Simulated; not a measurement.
# The band structure of GaClO

A single layer of GaClO with a rectangular cell, 2.3 Å from its lowest to its highest nuclei; a = 3.220 Å and b = 3.622 Å in the plane. These bands were computed with PBE (a plane-wave cutoff of 420 eV and 8 × 7 × 1 k-points). Dots are the computed points. Zero is the top of the valence band.

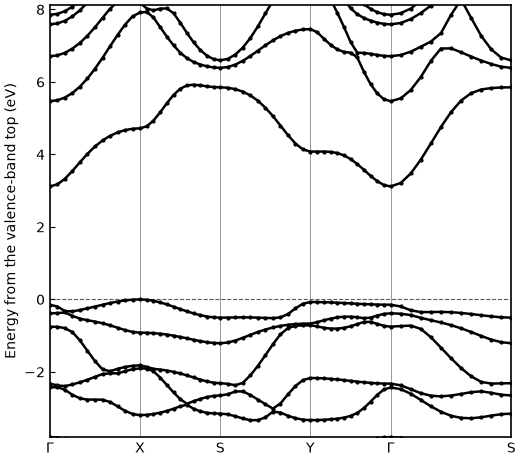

On the lines shown, the highest filled state is at X, the lowest empty one at Γ. That makes an indirect gap of 3.12 eV. Vertical transitions start at 3.26 eV, at Γ. The uppermost set of filled bands, five in number, spans 3.3 eV on these lines. Gaps from PBE tend to fall short of measured ones, often by a third or more.

Cost of the run (SCF and bands, PBE, GaClO, 3 atoms, k-mesh 8×7×1, cutoff 420 eV): 7.9 s of wall time on 4 threads of Arm Neoverse V2, shared host.
